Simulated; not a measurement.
**LuC2 (I4/mmm): equation of state with a fit from a Python script**

Where is the equilibrium volume of LuC2 (I4/mmm), and how stiff is it? Aim: an equation of state with a fit, for LuC2 (I4/mmm), run from a script.

All numbers are computed with an electronic-structure code, driven from Python. Level of theory: DFT r2SCAN, plane waves, PAW.

## Step 1: The system

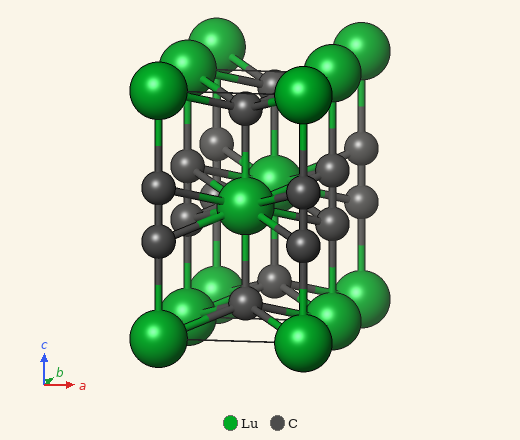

The starting structure, viewed slightly off an axis; lutetium green, carbon dark grey. 1×2×1 cells are drawn. The cell is the conventional one. Atoms on cell faces are repeated.

The script holds or builds the structure itself.

## Step 2: The script

luc2_eos.py

```python
"""Energy against volume for LuC2, with a fit."""

import warnings

import dft as az
from ase.eos import EquationOfState
from ase.units import GPa
import numpy as np

SETTINGS = {
    "smearing_width": 0.05,
    "cutoff_ev": 600,
    "kmesh": (11, 11, 11),
}

VECTORS = np.array([
    [-1.782956, 1.782956, 3.02895],
    [1.782956, -1.782956, 3.02895],
    [1.782956, 1.782956, -3.02895],
])
SITES = [
    ("Lu", [0.0, 0.0, 0.0]),
    ("C", [0.607937, 0.607937, 0.0]),
    ("C", [0.392063, 0.392063, 0.0]),
]


def on_lattice(cell):
    crystal = az.Crystal(lattice=az.Lattice.of(cell))
    for symbol, position in SITES:
        crystal = crystal.atom(symbol, position)
    return crystal

warnings.simplefilter("ignore", az.DeckWarning)

# scale the volume, keep shape and fractions
volumes, energies, pressures = [], [], []
for scale in np.linspace(0.9, 1.1, 9):
    cell = VECTORS * scale ** (1 / 3)
    job = (
        on_lattice(cell).calculation()
        .functional(az.Functional.R2SCAN)
        .occupations(az.OccupationsMethod.FERMI_DIRAC, width=SETTINGS["smearing_width"])
        .basis(SETTINGS["cutoff_ev"])
        .kpoints(*SETTINGS["kmesh"])
        .stress()
    )
    rep = job.run(threads=1).report
    volumes.append(abs(np.linalg.det(cell)) / len(SITES))
    energies.append(rep["free_energy_ev"] / len(SITES))
    pressures.append(np.trace(rep["stress_gpa"]) / 3)
    print(f"V = {volumes[-1]:8.4f} A^3/atom  F = {energies[-1]:.5f} eV/atom  P = {pressures[-1]:8.3f} GPa")

eos = EquationOfState(volumes, energies, eos="vinet")
v0, e0, bulk = eos.fit()
print(f"V0 = {v0:.4f} A^3/atom, E0 = {e0:.5f} eV/atom, B = {bulk / GPa:.1f} GPa")
eos.plot("eos.png")
```

## Step 3: The calls as engine input

The package turns the script's settings into the engine's input (first run):

```yaml
crystal:
  lattice:
    - [-1.721425091218915, 1.721425091218915, 2.924419071501222]
    - [1.721425091218915, -1.721425091218915, 2.924419071501222]
    - [1.721425091218915, 1.721425091218915, -2.924419071501222]
  atoms:
    - { symbol: Lu, position: [0.0, 0.0, 0.0] }
    - { symbol: C, position: [0.607937, 0.607937, 0.0] }
    - { symbol: C, position: [0.392063, 0.392063, 0.0] }
basis:
  ecutwfc: 600.0
kpoints:
  mp_grid:
    grid: [11, 11, 11]
hamiltonian:
  xc: r2scan
scf:
  occupations:
    method: fermi_dirac
    width: 0.05
output:
  stress: true
```

## Step 4: The run

Launch:

```bash
> python luc2_eos.py
```

The log of the run:

```text
V =  11.5546 A^3/atom  F = -5082.60994 eV/atom  P =   18.240 GPa
V =  11.8756 A^3/atom  F = -5082.64020 eV/atom  P =   12.095 GPa
V =  12.1965 A^3/atom  F = -5082.65888 eV/atom  P =    6.670 GPa
V =  12.5175 A^3/atom  F = -5082.66734 eV/atom  P =    1.876 GPa
V =  12.8384 A^3/atom  F = -5082.66677 eV/atom  P =   -2.362 GPa
V =  13.1594 A^3/atom  F = -5082.65820 eV/atom  P =   -6.110 GPa
V =  13.4804 A^3/atom  F = -5082.64258 eV/atom  P =   -9.424 GPa
V =  13.8013 A^3/atom  F = -5082.62070 eV/atom  P =  -12.355 GPa
V =  14.1223 A^3/atom  F = -5082.59330 eV/atom  P =  -14.947 GPa
V0 = 12.6548 A^3/atom, E0 = -5082.66814 eV/atom, B = 168.6 GPa
```

Wall time 3.1 min (1 thread of Arm Neoverse V2, shared host); peak memory 0.72 GiB.

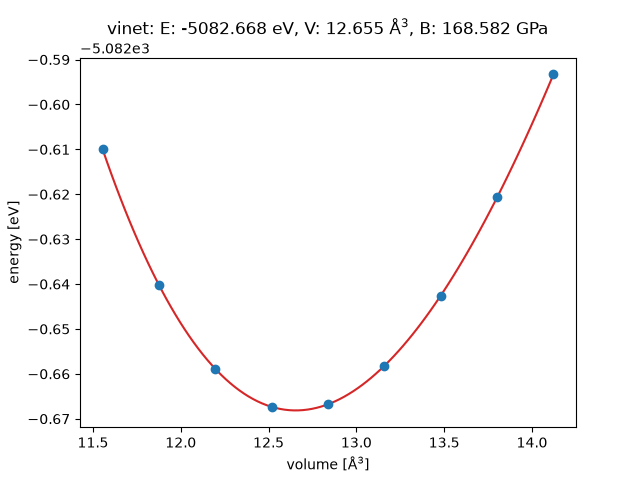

The script's own figure, eos.png.

## Step 5: Inputs of later runs

The engine's inputs for some of the other runs:

Run 4, against run 1:

```diff
@@ -3,3 +3,3 @@
-    - [-1.721425091218915, 1.721425091218915, 2.924419071501222]
-    - [1.721425091218915, -1.721425091218915, 2.924419071501222]
-    - [1.721425091218915, 1.721425091218915, -2.924419071501222]
+    - [-1.7679724680752917, 1.7679724680752917, 3.0034954352079666]
+    - [1.7679724680752917, -1.7679724680752917, 3.0034954352079666]
+    - [1.7679724680752917, 1.7679724680752917, -3.0034954352079666]
```

Run 5, against run 1:

```diff
@@ -3,3 +3,3 @@
-    - [-1.721425091218915, 1.721425091218915, 2.924419071501222]
-    - [1.721425091218915, -1.721425091218915, 2.924419071501222]
-    - [1.721425091218915, 1.721425091218915, -2.924419071501222]
+    - [-1.782956, 1.782956, 3.02895]
+    - [1.782956, -1.782956, 3.02895]
+    - [1.782956, 1.782956, -3.02895]
```

Run 9, against run 1:

```diff
@@ -3,3 +3,3 @@
-    - [-1.721425091218915, 1.721425091218915, 2.924419071501222]
-    - [1.721425091218915, -1.721425091218915, 2.924419071501222]
-    - [1.721425091218915, 1.721425091218915, -2.924419071501222]
+    - [-1.8405100255336226, 1.8405100255336226, 3.1267248557115637]
+    - [1.8405100255336226, -1.8405100255336226, 3.1267248557115637]
+    - [1.8405100255336226, 1.8405100255336226, -3.1267248557115637]
```

## Step 6: What each run gave

The 9 runs, in the order started:

```csv
run,volume (Å³/atom),energy from run 4 (meV/atom),pressure (GPa),SCF cycles,CPU time (s)
1,11.555,57.40,18.24,9,17
2,11.876,27.15,12.09,9,17
3,12.197,8.46,6.67,9,19
4,12.517,0.00,1.88,8,20
5,12.838,0.57,-2.36,8,19
6,13.159,9.14,-6.11,8,20
7,13.480,24.76,-9.42,8,20
8,13.801,46.64,-12.36,8,25
9,14.122,74.04,-14.95,8,26
```

Energies are free energies F = E - TS of the smeared occupations. 

## Step 7: Summary of results

```
                      quantity           value
                 runs compared               9
               range of energy  74.04 meV/atom
lowest point, volume (Å³/atom)          12.517
      equilibrium volume (fit)   12.65 Å³/atom
            bulk modulus (fit)         168 GPa
```

In words: A third-order Birch-Murnaghan fit through the 9 points (the script's own form differs a little) has its minimum at 12.65 Å³ an atom, 1.4 % below the typed cell, with a bulk modulus of 168 GPa and dB/dP = 3.9. From that minimum the energy rises by 58.2 meV an atom on the compressed side and 74.8 meV on the expanded side. Shape and fractional positions are held along the curve, so the bulk modulus is an upper value where they are free to relax, by a factor of two or more in layered or hydrogen-bonded cells. Pressure is positive in compression. The structure comes from a database of computed cells and needn't be a stable or known phase.
